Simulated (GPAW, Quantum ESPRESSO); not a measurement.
# O K-edge XANES of RbHO (Cmc2_1), part 6 of 6

Aim: the O K edge of RbHO (Cmc2_1) by two routes, a Lanczos recursion (XSpectra) and a sum over empty bands (GPAW), to see which features are robust.

Quantum ESPRESSO 7.5 and GPAW 26.7.0; core-hole supercells, plane-wave PAW LDA.

So far. Step 15 (Spectrum with FCH, O atom 3 (GPAW)): Main maxima below 24 eV (height): 2.7 eV (2.43), 5.5 eV (2.08), 16.0 eV (0.80) and 22.3 eV (1.00).  Step 15 (Spectrum with FCH, O atom 3 (GPAW)): The hole costs E(hole) − E(ground) = 529.81 eV, and the lowest empty level of the hole cell on the spectrum's mesh lies at 5.04 eV, which puts the zero at 534.85 eV. With the free-atom term of -8.83 eV for this edge, the photon energy is 526.02 eV.

### Step 16. Excitation energy, O atom 3 (GPAW)

Level of this step: plane-wave PAW DFT, LDA, self-consistent field (GPAW).

With the excited electron kept in the cell the system stays neutral, and the energy difference is an excitation energy by itself. In a small cell that electron takes up a good share of the lowest empty band, or all of one, which shifts the value from the true onset.

Changed against the first core-hole run: core hole to XCH, with the smearing that suits a partly filled band.

scf.py

```python
import numpy as np
from ase import Atoms
from ase.parallel import parprint, paropen
from gpaw import GPAW, PW, FermiDirac, Mixer, MixerDif, setup_paths
from gpaw.test import gen
setup_paths.insert(0, '.')
gen('O', name='fch1s', xcname='LDA', corehole=(1, 0, 1), write_xml=True)
from gpaw.mpi import world
world.barrier()

atoms = Atoms('Rb4O4H4',
    cell=[[2.0588963, -5.39404481, 0],
     [4.1177926, 0, 4.20268733],
     [-4.1177926, 0, 4.20268733]],
    scaled_positions=[[0.72357984, 0.69963499, 0.06142491],
     [0.72357984, 0.19963499, 0.56142491],
     [0.27642016, 0.31142491, 0.94963499],
     [0.27642016, 0.81142491, 0.44963499],
     [0.1964182, 0.81966538, 0.91787447],
     [0.1964182, 0.31966538, 0.41787448],
     [0.8035818, 0.16787447, 0.06966538],
     [0.8035818, 0.66787447, 0.56966538],
     [0.0644967, 0.93227196, 0.9645203],
     [0.0644967, 0.43227196, 0.46452031],
     [0.9355033, 0.2145203, 0.18227196],
     [0.9355033, 0.7145203, 0.68227196]],
    pbc=True)
atoms.calc = calc = GPAW(legacy_gpaw=True, mode=PW(500), xc='LDA', setups={4: 'fch1s'},
    kpts={'size': (4, 3, 3), 'gamma': True}, occupations=FermiDirac(0.04),
    charge=-1, mixer=Mixer(0.1, 5, 50), maxiter=150,
    convergence={'density': 0.0001}, txt='scf.txt')
energy = atoms.get_potential_energy() + calc.get_reference_energy()
ef = calc.get_fermi_level()
out = dict(energy=energy, fermi=ef, forces=atoms.get_forces().tolist())
parprint(f'all-electron energy {energy:.4f} eV, Fermi level {ef:.4f} eV')
ev = np.array([[calc.get_eigenvalues(k, s) for k in range(len(calc.get_ibz_k_points()))] for s in range(calc.get_number_of_spins())])
out['homo'], out['lumo'], out['counts'] = ev[ev < ef].max(), ev[ev > ef].min(), sorted(set((ev < ef).sum((0, 2)).tolist()))
out['filled'] = (ev[:, 0] < ef).sum(1).tolist()
import json
with paropen('out.json', 'w') as f:
    json.dump(out, f)
```

Launch:

```console
$ OMP_NUM_THREADS=1 mpirun -n 4 gpaw python scf.py
```

Numbers of over 12 decimals in the logs are rounded to 6 here.

Log:

```text
Input parameters:
  charge: -1
  convergence: {density: 0.0001}
  kpts: {gamma: True,
         size: (4, 3, 3)}
  maxiter: 150
  mixer: {backend: pulay,
          beta: 0.1,
          method: separate,
          nmaxold: 5,
          weight: 50}
  mode: {ecut: 500.0,
         name: pw}
  occupations: {fixmagmom: False,
                name: fermi-dirac,
                width: 0.04}
  setups: {4: fch1s}

Initialize ...

[...]
2s(2) :    -1.594915     1.065643
*s    :    -0.594915
2p(4) :    -1.067100     0.787205
*p    :    -0.067100
*d    :     0.000000
--------------------------------

Diagonalizing with gridspacing h=0.050

state   all-electron     PAW
-------------------------------
2s:      -1.594915    -1.596334
2p:      -1.067100    -1.073375
*d:                   -0.060686
*f:                   -0.013559
-------------------------------
all-electron energy -331707.7198 eV, Fermi level 6.6061 eV
[key lines of the parts left out:]
Converged after 17 iterations.
Dipole moment: (1.224934, 0.587179, 1.423117) |e|*Ang
Free energy:    -71.217957
Fermi level: 6.60614
```

The total-energy difference is 535.94 eV. With the free-atom term of -8.83 eV for this edge, the photon energy is 527.11 eV.

### Step 17. The two programs side by side

The line shapes differ (Lorentzian half width 0.4 eV up to 4 eV, rising linearly to 1.75 eV at 25 eV (not a setting of the program: the run's 0.4 eV curve was folded afterwards with a further Lorentzian above 4 eV), against Gaussian full width 0.9 eV up to 4 eV, rising linearly to 3.5 eV at 25 eV), so both get a further Gaussian of 1.5 eV full width before they are compared; the Lorentzian tails remain.

| E (eV) | XSpectra | GPAW |
| --- | --- | --- |
| -2.00 | 0.07 | 0.00 |
| -1.25 | 0.10 | 0.00 |
| -0.50 | 0.15 | 0.02 |
| 0.25 | 0.28 | 0.11 |
| 1.00 | 0.58 | 0.41 |
| 1.75 | 1.14 | 1.08 |
| 2.50 | 1.71 | 1.81 |
| 3.25 | 1.89 | 1.97 |
| 4.00 | 1.83 | 1.81 |
| 4.75 | 1.80 | 1.81 |
| 5.50 | 1.76 | 1.86 |
| 6.25 | 1.57 | 1.66 |
| 7.00 | 1.33 | 1.36 |
| 7.75 | 1.16 | 1.17 |
| 8.50 | 1.01 | 1.02 |
| 9.25 | 0.86 | 0.83 |
| 10.00 | 0.73 | 0.66 |
| 10.75 | 0.67 | 0.58 |
| 11.50 | 0.66 | 0.58 |
| 12.25 | 0.67 | 0.61 |
| 13.00 | 0.68 | 0.64 |
| 13.75 | 0.68 | 0.65 |
| 14.50 | 0.70 | 0.69 |
| 15.25 | 0.73 | 0.75 |
| 16.00 | 0.74 | 0.78 |
| 16.75 | 0.72 | 0.77 |
| 17.50 | 0.71 | 0.74 |
| 18.25 | 0.71 | 0.75 |
| 19.00 | 0.73 | 0.79 |
| 19.75 | 0.76 | 0.85 |
| 20.50 | 0.78 | 0.91 |
| 21.25 | 0.80 | 0.96 |
| 22.00 | 0.80 | 0.99 |
| 22.75 | 0.78 | 0.99 |
| 23.50 | 0.76 | 0.96 |
| 24.25 | 0.74 | 0.93 |
| 25.00 | 0.73 | 0.91 |
| 25.75 | 0.72 | 0.90 |
| 26.50 | 0.72 | 0.90 |
| 27.25 | 0.71 | 0.89 |
| 28.00 | 0.69 | 0.87 |
| 28.75 | 0.67 | 0.84 |
| 29.50 | 0.65 | 0.80 |
| 30.25 | 0.63 | 0.75 |
| 31.00 | 0.61 | 0.72 |
| 31.75 | 0.59 | 0.70 |

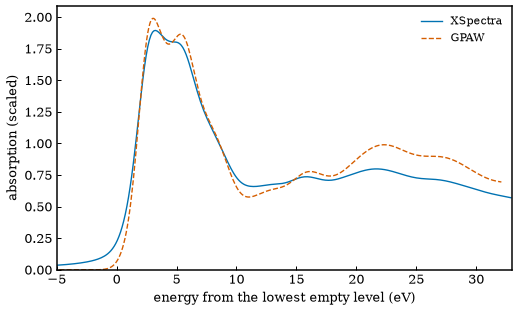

XSpectra and GPAW after a common extra broadening.

|  | XSpectra | GPAW |
| --- | --- | --- |
| k mesh of the spectrum | 4×4×4 | 4×4×4 |
| cutoff (eV) | 680 | 500 |
| highest intensity below 16 eV after the common broadening, eV (height) | 3.3 (1.89) | 3.1 (1.99) |
| zero, corrected photon energy (eV) | 525.8 | 526.0 |
| core time, hole field and spectrum | 12 min | – |

### Step 18. What the core hole does

XSpectra's curves. Both curves are counted from their own zero, so only the shift of weight within the empty states shows.

| E (eV) | no hole | FCH |
| --- | --- | --- |
| -2.0 | 0.04 | 0.05 |
| -1.0 | 0.06 | 0.08 |
| 0.0 | 0.10 | 0.15 |
| 1.0 | 0.24 | 0.44 |
| 2.0 | 0.66 | 1.32 |
| 3.0 | 1.04 | 1.98 |
| 4.0 | 1.38 | 1.73 |
| 5.0 | 1.59 | 1.83 |
| 6.0 | 1.77 | 1.77 |
| 7.0 | 1.59 | 1.29 |
| 8.0 | 1.62 | 1.15 |
| 9.0 | 1.41 | 0.96 |
| 10.0 | 1.17 | 0.63 |
| 11.0 | 0.97 | 0.64 |
| 12.0 | 0.75 | 0.63 |
| 13.0 | 0.83 | 0.70 |
| 14.0 | 0.68 | 0.62 |
| 15.0 | 0.85 | 0.79 |
| 16.0 | 0.88 | 0.84 |
| 17.0 | 0.78 | 0.71 |
| 18.0 | 0.69 | 0.64 |
| 19.0 | 0.72 | 0.80 |
| 20.0 | 0.66 | 0.80 |
| 21.0 | 0.83 | 0.91 |
| 22.0 | 0.83 | 0.91 |
| 23.0 | 0.82 | 0.88 |
| 24.0 | 0.80 | 0.86 |
| 25.0 | 0.80 | 0.75 |
| 26.0 | 0.77 | 0.81 |
| 27.0 | 0.84 | 0.83 |
| 28.0 | 0.88 | 0.77 |
| 29.0 | 0.79 | 0.72 |
| 30.0 | 0.85 | 0.68 |
| 31.0 | 0.72 | 0.62 |
| 32.0 | 0.70 | 0.63 |

With each curve scaled to its own mean, the area from −2 to 6 eV with the hole is 8.6 against 6.0, and the centre of weight from −1 to 20 eV moves by -0.8 eV: the hole pulls the absorber's empty states down.

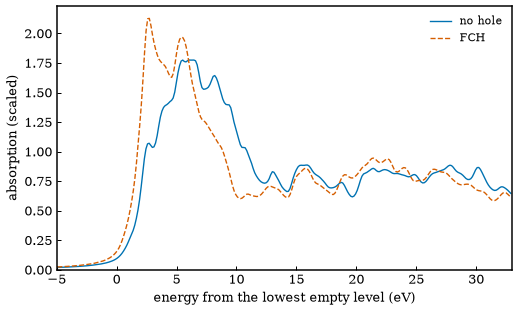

The O K edge with and without the core hole, each from its own zero; the highest intensity below 16 eV lies at 2.7 eV with the hole.

### Step 19. Summary of results

```
absorber and edge                                     : O K, atom 3 of the ground-state input (counted from 1)
surroundings                                          : 1 H at 0.98 Å, 3 Rb at 2.85 to 2.90 Å, 2 Rb at 3.04 Å and 2 Rb at 3.28 Å (8-fold, site symmetry m)
highest intensity below 16 eV (XSpectra, narrow line) : 2.7 eV above the zero, height 2.13
photon energy of the zero, with the added terms       : 525.8 eV (raw 534.7 eV; LDA puts this hole about 4 eV below PBE, itself good to a few eV)
```

In words: The two programs agree closely: 7 % r.m.s. remains over the first 14 eV after a relative shift of 0.0 eV, and their photon-energy zeros differ by 0.2 eV. In XSpectra the O K edge of atom 3, with 1 H at 0.98 Å, 3 Rb at 2.85 to 2.90 Å, 2 Rb at 3.04 Å and 2 Rb at 3.28 Å (8-fold, site symmetry m), has its highest intensity of the first 16 eV at 2.7 eV above the zero, near 529 eV in photon energy (LDA puts this hole about 4 eV below PBE, itself good to a few eV), 2.1 times the mean level of the first 20 eV (Lorentzian half width 0.4 eV). In XSpectra: With each curve scaled to its own mean, the area from −2 to 6 eV with the hole is 8.6 against 6.0, and the centre of weight from −1 to 20 eV moves by -0.8 eV: the hole pulls the absorber's empty states down. In GPAW: With each curve scaled to its own mean, the area from −2 to 6 eV with the hole is 8.5 against 5.9, and the centre of weight from −1 to 20 eV moves by -0.8 eV: the hole pulls the absorber's empty states down. In XSpectra the neutral-cell energy lies +1.1 eV from the charged-cell zero, a gap made of the charged-cell error and of where the added electron settles. In GPAW the neutral-cell energy lies +1.1 eV from the charged-cell zero, a gap made of the charged-cell error and of where the added electron settles. In XSpectra, at the O K edge of atom 3 polarisation matters most near 2.6 eV, where the curves differ by 1.4 on this scale. The holes are only 5.8 Å apart, so the shape is probably not converged with cell size; no larger cell was run here. The structure is a computed Materials Project entry and may be a hypothetical form.

[Banner, clock and machine lines of the logs are left out without a mark of their own.]

[Logs are printed without paths, hosts, clocks, repeated set-up lines and the standing remarks that a program may print on its own settings, such as how far it seeks lower states.]

[Hosts, paths, dates, database ids (printed as entryN), source tags and the programs' standing remarks are cut or masked in the printed files.]

[Lists of maxima count a maximum above −3 eV only where it reaches 4 % of the highest in the window and stands out from its surroundings by 2 % of it (1.5 % where it reaches 55 %); shoulders and weaker maxima are passed over, and of the rest the first, up to two pre-edge ones and the few strongest are named.]
